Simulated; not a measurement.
# Where Zn_Al puts its levels in the gap of Al2O3 (R-3c)

Aim: at which Fermi levels does Zn_Al in Al2O3 (R-3c) change its charge? The model is a cell of 80 host atoms with 1 Al taken out and 1 Zn put in.

Method: place-levels on PBEsol runs: charge-transition levels and formation energies with image-charge correction and potential alignment at the atomic sites; PAW set soft_1.

**Measured values to reproduce.**

For Al2O3, alpha (corundum) (high-purity reference sample), “Multi-petahertz electron interference in Cr:Al2O3 solid-state material” (2018, pmc:5906618) quotes earlier work: band gap (optical band gap of host from absorption) 8.7 eV [literature value quoted for a high-purity sample; optical absorption edge, temperature …].

## 1. Set-up

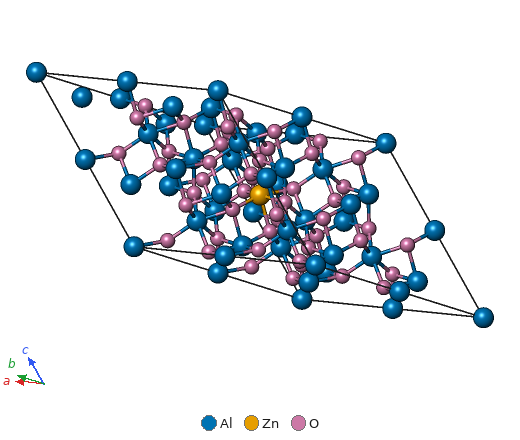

The starting structure, seen from a free direction (aluminium blue, zinc orange, oxygen pink). Bonds to atoms that aren't drawn are left out. Some periodic images of atoms are drawn too.

The cell holds 80 atoms: 31 Al, 1 Zn and 48 O. Cell: a = 10.278 Å, b = 10.278 Å, c = 10.278 Å, α = 55.3°, β = 55.3°, γ = 55.3°. It derives from Al2O3 (space group R-3c). Nearest the centre at fractional (0.426, 0.426, 0.426): Zn2 at 0.00 Å, O49 at 1.86 Å, O20 at 1.86 Å, O26 at 1.86 Å, O47 at 1.97 Å, O25 at 1.97 Å, O18 at 1.97 Å, Al1 at 2.66 Å.

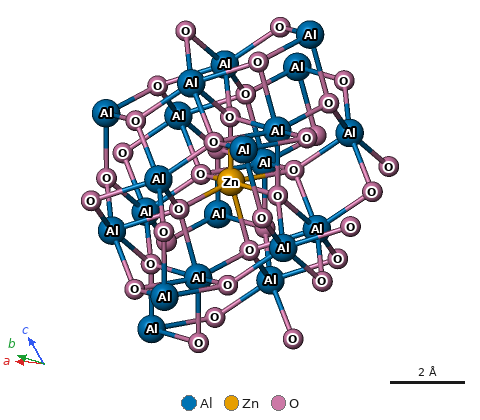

The atoms within 5 Å of the centre.

Coordinates:

```xyz
80
Lattice="4.7733 2.7559 8.6752 -4.7733 2.7559 8.6752 0.0000 -5.5117 8.6752" Properties=species:S:1:pos:R:3 pbc="T T T"
Al    0.0000    0.0000    8.4317
Zn    0.0000    0.0000   11.0876
Al    0.0000    0.0000    1.9253
Al    0.0000    0.0000    4.5811
O     0.9268   -1.3779    5.4220
O     1.6567    0.1137    7.5908
O    -1.6567   -0.1137    5.4220
O     0.7299    1.4916    5.4220
O    -0.7299   -1.4916    7.5908
O    -0.9268    1.3779    7.5908
Al    0.0000   -2.7559   12.7694
Al    0.0000   -2.7559   15.4252
Al    0.0000   -2.7559    6.2629
Al    0.0000   -2.7559    8.9188
O     0.9268   -4.1338    9.7597
O     1.6567   -2.6422   11.9285
O    -1.6567   -2.8696    9.7597
O     0.7299   -1.2642    9.7597
O    -0.7299   -4.2475   11.9285
O    -0.9268   -1.3779   11.9285
Al   -2.3867    1.3779   12.7694
Al   -2.3867    1.3779   15.4252
Al   -2.3867    1.3779    6.2629
Al   -2.3867    1.3779    8.9188
O    -1.4598    0.0000    9.7597
O    -0.7299    1.4916   11.9285
O    -4.0434    1.2642    9.7597
O    -1.6567    2.8696    9.7597
O    -3.1166   -0.1137   11.9285
O    -3.3135    2.7559   11.9285
Al   -2.3867   -1.3779   17.1070
Al   -2.3867   -1.3779   19.7628
Al   -2.3867   -1.3779   10.6005
Al   -2.3867   -1.3779   13.2564
O    -1.4598   -2.7559   14.0973
O    -0.7299   -1.2642   16.2661
O    -4.0434   -1.4916   14.0973
O    -1.6567    0.1137   14.0973
O    -3.1166   -2.8696   16.2661
O    -3.3135    0.0000   16.2661
Al    2.3867    1.3779   12.7694
Al    2.3867    1.3779   15.4252
Al    2.3867    1.3779    6.2629
Al    2.3867    1.3779    8.9188
O     3.3135    0.0000    9.7597
O     4.0434    1.4916   11.9285
O     0.7299    1.2642    9.7597
O     3.1166    2.8696    9.7597
O     1.6567   -0.1137   11.9285
O     1.4598    2.7559   11.9285
Al    2.3867   -1.3779   17.1070
Al    2.3867   -1.3779   19.7628
Al    2.3867   -1.3779   10.6005
Al    2.3867   -1.3779   13.2564
O     3.3135   -2.7559   14.0973
O     4.0434   -1.2642   16.2661
O     0.7299   -1.4916   14.0973
O     3.1166    0.1137   14.0973
O     1.6567   -2.8696   16.2661
O     1.4598    0.0000   16.2661
Al    0.0000    2.7559   17.1070
Al    0.0000    2.7559   19.7628
Al    0.0000    2.7559   10.6005
Al    0.0000    2.7559   13.2564
O     0.9268    1.3779   14.0973
O     1.6567    2.8696   16.2661
O    -1.6567    2.6422   14.0973
O     0.7299    4.2475   14.0973
O    -0.7299    1.2642   16.2661
O    -0.9268    4.1338   16.2661
Al    0.0000    0.0000   21.4446
Al    0.0000    0.0000   24.1004
Al    0.0000    0.0000   14.9382
Al    0.0000    0.0000   17.5940
O     0.9268   -1.3779   18.4349
O     1.6567    0.1137   20.6037
O    -1.6567   -0.1137   18.4349
O     0.7299    1.4916   18.4349
O    -0.7299   -1.4916   20.6037
O    -0.9268    1.3779   20.6037
```

Screening for the image-charge correction: ε∞ = (3.29, 3.29, 3.26), ε0 = (9.66, 9.66, 11.75), from a response run on this crystal (DFPT, PBEsol) at that run's own cell.

The cell's shortest repeat is 9.5 Å.

## 2. Charge states

Levels follow from differences of total energies between charge states, each relaxed by itself.

Each atom starts 0.05 Å or so off its site in a random direction: a symmetric start keeps its symmetry, and would miss off-centre moves and Jahn–Teller distortions. Forces are taken at one point at (¼, ¼, ¼). The cell holds 1 electron more than the neutral one, with a uniform background that keeps it neutral on the whole.

The sampling was tested on the host first: at the k-points planned (1x1x1 shifted 0.25 0.25 0.25) its energy lies 0.004 eV an atom from the dense-mesh value, under the bound of 0.02 eV set for this test; that bounds the host's error, not the defect's.

One state's input; the others differ in charge, spin, start and seed, and in occupations where the table says so.

File qm1.relax/input.yaml:

```yaml
crystal:
  lattice:
    - [2.38665266, 1.37793456, 4.33762254]
    - [-2.38665266, 1.37793456, 4.33762254]
    - [0.0, -2.75586912, 4.33762254]
  atoms:
    - { symbol: Al, position: [0.6479532, 0.6479532, 0.6479532] }
    - { symbol: Al, position: [0.8520468, 0.8520468, 0.8520468] }
    - { symbol: Al, position: [0.1479532, 0.1479532, 0.1479532] }
    - { symbol: Al, position: [0.3520468, 0.3520468, 0.3520468] }
    - { symbol: O, position: [0.44416831, 0.05583169, 0.75] }
    - { symbol: O, position: [0.94416831, 0.25, 0.55583169] }
    - { symbol: O, position: [0.05583169, 0.75, 0.44416831] }
    - { symbol: O, position: [0.75, 0.44416831, 0.05583169] }
    - { symbol: O, position: [0.25, 0.55583169, 0.94416831] }
    - { symbol: O, position: [0.55583169, 0.94416831, 0.25] }
  supercell: [2, 2, 2]
  defects: [{ substitution: { at: 1, symbol: Zn } }]
total_charge: -1
basis:
  ecutwfc: 420
  xc_grid: 2
hamiltonian:
  xc: pbesol
  pseudopotentials: { kind: paw, paw: { folder: soft_1 }, xc_functional: pbe }
kpoints:
  mp_grid: { grid: [1, 1, 1], shift: [0.25, 0.25, 0.25] }
scf:
  occupations: { method: fixed }
  max_iter: 80
output:
  forces: true
  charged_corrections: { epsilon: [3.29, 3.29, 3.26], static_epsilon: [9.66, 9.66, 11.75] }
relax:
  f_tol: 0.02
  max_steps: 80
  random_displacement: { amplitude: 0.05, seed: 2268 }
checkpoint:
  write: "../qm1.relax.run"
  compress: false
  write_wavefunctions: true
  write_every: 100000
```

Run with:

```
dft run input.yaml --threads 4 --pin off --max-ram 7536MiB --backend cpu --events-out ev --progress --plain --runs-dir out
```

Defect states can disperse in a cell of this size, so the energy is taken again at a 2×2×2 shifted mesh, on the relaxed structure.

The run of this state that the levels use, under PBEsol:

File qm1.point/input.yaml:

```yaml
crystal:
  checkpoint: "../qm1.relax.run"
  host: checkpoint
total_charge: -1
basis:
  ecutwfc: 420
  xc_grid: 2
hamiltonian:
  xc: pbesol
  pseudopotentials: { kind: paw, paw: { folder: soft_1 }, xc_functional: pbe }
kpoints:
  mp_grid: { grid: [2, 2, 2], shift: [0.5, 0.5, 0.5] }
scf:
  occupations: { method: fermi_dirac, width: 0.01 }
  max_iter: 80
output:
  forces: true
  eigenvalues: true
  charged_corrections:
    epsilon: [3.29, 3.29, 3.26]
    static_epsilon: [9.66, 9.66, 11.75]
    defect_position: [0.426023, 0.426023, 0.426023]
  eigenstates: { localisation: true }
  populations: true
  band_densities: [{ bands: [v1, v1] }, { bands: [c1, c1] }]
  write_density: true
  write_potential: true
  volumetric_format: npy
checkpoint:
  read: "../qm1.relax.run"
  write: "../qm1.point.run"
  compress: false
  write_wavefunctions: false
  write_every: 100000
```

Relaxations under PBEsol at one point at (¼, ¼, ¼); times on 4 threads of Arm Neoverse V2, shared host:

```csv
charge,moment (μB),occupations,outcome,steps,largest displacement against the far atoms (Å),time
−1,0,fixed,converged,6,0.18,44 s
0,1,fixed,converged,6,0.12,1.7 min
+1,0,fixed,converged,5,0.11,51 s
+1,2,fixed,converged,6,0.10,1.8 min
```

Single points under PBEsol at a 2×2×2 shifted mesh; times on 4 threads of Arm Neoverse V2, shared host:

```csv
charge,moment (μB),occupations,outcome,time
−1,0,fermi-dirac,converged,29 s
0,1,fermi-dirac,converged,2.4 min
+1,0,fermi-dirac,converged,57 s
+1,2,fermi-dirac,converged,2.2 min
```

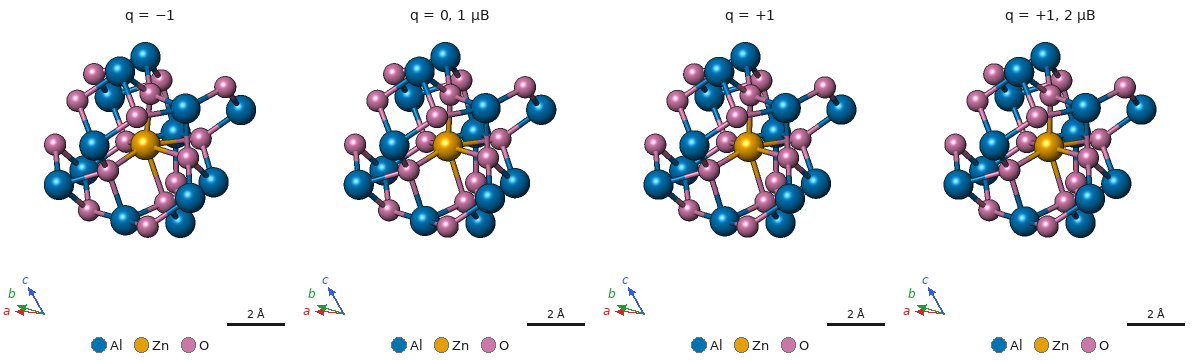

The structures near the centre after relaxation with PBEsol, by charge.

Distances (Å) from Zn2 to the nearest atoms after relaxation with PBEsol:

```csv
charge,moment (μB),1.,2.,3.,4.,5.,6.
−1,0,O 1.93,O 1.93,O 1.93,O 2.19,O 2.19,O 2.19
0,1,O 1.94,O 1.94,O 1.94,O 2.12,O 2.12,O 2.12
+1,0,O 1.94,O 1.94,O 1.94,O 2.09,O 2.09,O 2.09
+1,2,O 1.94,O 1.94,O 1.94,O 2.08,O 2.08,O 2.08
```

## 3. Levels against the band edges, PBEsol

A charged cell interacts with its images and the background, and its potential has another zero than the host's. place-levels removes the first by a point-charge model, screened by the static dielectric constant since the ions have relaxed around the charge, and the second by comparing potentials at atoms far from the defect.

The host is a run of the defect-free crystal in the same cutoffs, grids and k-points, so that basis and sampling errors cancel in part in the differences. The host is run in a cell of 10 atoms on a matching mesh. Its band edges are searched through the zone by a band path, so the gap is smaller than, or equal to, that on the mesh. Chemical potentials are energies per atom of Al (fcc) and Zn (hcp), run with the same functional and cutoff.

File levels.point.yaml:

```yaml
host:
  run: host.point.run
states: [qm1.point.run, q0_M1.point.run, qp1.point.run, qp1_M2.point.run]
geometry_from:
  qm1.point.run: qm1.relax.run
  q0_M1.point.run: q0_M1.relax.run
  qp1.point.run: qp1.relax.run
  qp1_M2.point.run: qp1_M2.relax.run
  host.point.run: host.relax.run
chemical_potentials:
  Al:
    energy: -524.554572
    dataset: <sha256 of the dataset>
  Zn:
    energy: -3280.905506
    dataset: "<sha256 of the dataset>"
epsilon: [3.29, 3.29, 3.26]
static_epsilon: [9.66, 9.66, 11.75]
vertical:
  - { from: qm1.point.run, to: qm1.point_neutral.run }
  - { from: qp1.point.run, to: qp1.point_neutral.run }
  - { from: qp1_M2.point.run, to: qp1_M2.point_neutral.run }
```

Run with:

```
dft place-levels levels.point.yaml -- --threads 4 --pin off --max-ram 7536MiB
```

Numbers of over 12 decimals in the logs are rounded to 6 here.

Output:

```text
[... repeated set-up lines and file paths are left out, and long positions are rounded to six places ...]
(+1/0) 0.070 eV above the valence edge, 5.968 eV under the conduction edge
(0/-1) 0.737 eV above the valence edge, 5.301 eV under the conduction edge
formation energy of charge +1: +6.105 eV with the Fermi level at the valence edge
formation energy of charge 0: +6.175 eV with the Fermi level at the valence edge
formation energy of charge -1: +6.912 eV with the Fermi level at the valence edge
vertical -1 to 0: no energy, since no alignment is typed
  the change from vertical[0].from (qm1.point.run) to vertical[0].to (qm1.point_neutral.run): by its potential at epsilon [3.29, 3.29, 3.26] it stands at 0.439 0.439 0.438, with an rms radius of about 3.1 Å (1.8 1.8 1.8 Å across the planes of the cell's [...]
vertical +1 to 0: no energy, since no alignment is typed
  the change from vertical[1].from (qp1.point.run) to vertical[1].to (qp1.point_neutral.run): by its spins about the atoms it stands at 0.427 0.427 0.428, with an rms radius of about 2.9 Å (1.7 1.7 1.7 Å across the planes of the cell's vectors); [...]
vertical +1 to 0: no energy, since no alignment is typed
  the change from vertical[2].from (qp1_M2.point.run) to vertical[2].to (qp1_M2.point_neutral.run): by its potential at epsilon [3.29, 3.29, 3.26] it stands at 0.435 0.434 0.434, with an rms radius of about 3.3 Å (1.9 1.9 1.9 Å across the planes of the cell's [...]
  edges by pbesol, gap 6.038 eV; the host is sampled to repeats of 19.09 Å
  the defect's cells are sampled to repeats of 19.09 Å, like sampling
  charge +1: -46588.9144 eV with its correction of +0.241 eV, at epsilon [9.66, 9.66, 11.75], aligned at sites: +0.0121 eV, mean over 29 atomic sites at or beyond 4.77 Å from the defect at [0.4260, 0.4260, 0.4260], with +0.000000 for the charge's moments and [...]
  charge 0: +0.000 eV for its dipole among its images, +0.000 omitted
  states[1] (q0_M1.point.run): levels filled in part (TS 0.005 eV): its energy is of no whole electron's
  charge -1: -46573.0968 eV with its correction of +0.175 eV, at epsilon [9.66, 9.66, 11.75], aligned at sites: +0.0538 eV, mean over 29 atomic sites at or beyond 4.77 Å from the defect at [0.4260, 0.4260, 0.4260], with +0.000000 for the charge's moments and [...]
  charge +1: states[2] (qp1.point.run) stands 0.106 eV higher, with a moment of 0.00 μB against 2.00
  states[2] (qp1.point.run): levels filled in part (TS 0.007 eV): its energy is of no whole electron's
  of states[3] (qp1_M2.point.run): it parts from the run at its places by a charge that spreads by about 1.9 Å along one vector (1.4 Å or more is wide), by its potential at epsilon [3.29, 3.29, 3.26], taken for that of held ions (one typed too small widens [...]
  of states[0] (qm1.point.run): it parts from the run at its places by a charge that spreads by about 1.8 Å along one vector (1.4 Å or more is wide), by its potential at epsilon [3.29, 3.29, 3.26], taken for that of held ions (one typed too small widens it), [...]
  of states[2] (qp1.point.run): it parts from the run at its places by a charge that spreads by about 1.7 Å along one vector (1.4 Å or more is wide), by the spins about the atoms, where the cell does not tell a trapped carrier from a band state. [...]
  of vertical[0].from (qm1.point.run): it parts from the run at its places by a charge that spreads by about 1.8 Å along one vector (1.4 Å or more is wide), by its potential at epsilon [3.29, 3.29, 3.26], taken for that of held ions (one typed too small [...]
  vertical[0].to (qm1.point_neutral.run): levels filled in part (TS 0.004 eV): its energy is of no whole electron's
  vertical[1].from (qp1.point.run): levels filled in part (TS 0.007 eV): its energy is of no whole electron's
  of vertical[1].from (qp1.point.run): it parts from the run at its places by a charge that spreads by about 1.7 Å along one vector (1.4 Å or more is wide), by the spins about the atoms, where the cell does not tell a trapped carrier from a band state. [...]
  vertical[1].to (qp1.point_neutral.run): levels filled in part (TS 0.005 eV): its energy is of no whole electron's
  of vertical[2].from (qp1_M2.point.run): it parts from the run at its places by a charge that spreads by about 1.9 Å along one vector (1.4 Å or more is wide), by its potential at epsilon [3.29, 3.29, 3.26], taken for that of held ions (one typed too small [...]
  vertical[2].to (qp1_M2.point_neutral.run): levels filled in part (TS 0.006 eV): its energy is of no whole electron's
  of vertical[2].to (qp1_M2.point_neutral.run): it set out from the moments of a save, which an earlier run chose (saved_moments_taken)
```

Run time: 0.37 s. Hardware: 4 threads of Arm Neoverse V2, shared host.

Levels between the charges placed, in eV above the valence top:

```csv
,gap (eV),(+1/0),(0/−1)
PBEsol,6.04,0.07,0.74
```

Corrections by state:

```csv
charge,moment (μB),image terms and alignment (eV),band filling (eV),ε used,"over the lowest of its charge, as the program ranks them, band filling apart (eV)"
+1,2.0,0.241,-,"principal values (9.66, 9.66, 11.75)",0.000
0,1.0,0.000,-,-,0.000
−1,0.0,0.175,-,"principal values (9.66, 9.66, 11.75)",0.000
+1,0.0,0.223,-,"principal values (9.66, 9.66, 11.75)",0.106
```

The charged structures listed were also run neutral, and place-levels reads from each pair, by the potential or the spins, how wide the charge is by which they differ; that can be the carrier of either run.

```csv
charge,rms radius (Å),spread where it is widest against the cell (Å),wide from (Å),reading
+1,3.3,1.89,1.36,wide
−1,3.1,1.79,1.36,wide
```

The neutral runs of these pairs need not share the spin of the lowest neutral state, and very wide values only mean spread over the cell.

From the program's caveats on the states, each cut to its opening words:

- charge +1 (2 μB): it parts from the run at its places by a charge that spreads by about 1.9 Å along one vector (1.4 Å or more is wide), by its potential at epsilon [3.29, 3.29, [...]
- charge −1: it parts from the run at its places by a charge that spreads by about 1.8 Å along one vector (1.4 Å or more is wide), by its potential at epsilon [3.29, 3.29, [...]
- charge +1: it parts from the run at its places by a charge that spreads by about 1.7 Å along one vector (1.4 Å or more is wide), by the spins about the atoms, where the [...]

The host's formation energy from the elements is -3.093 eV per atom; it sets how far the chemical potentials can move.

[end of part 1 of 2]

[Logs are printed without paths, hosts, clocks, repeated set-up lines and the standing remarks that a program may print on its own settings, such as how far it seeks lower states.]

[Hosts, paths, dates, database ids (printed as entryN), source tags and the programs' standing remarks are cut or masked in the printed files.]

[Where a table of states has a column of steps, it counts the stored structures, which are thinned; the runs took as many ionic steps or more.]

[A defect's name tells the site on which it was built; relaxed atoms can leave that site.]

[For some hosts the program warned that the k-mesh of the response run may be too coarse for force constants and the static dielectric constant; such warnings are not shown here.]
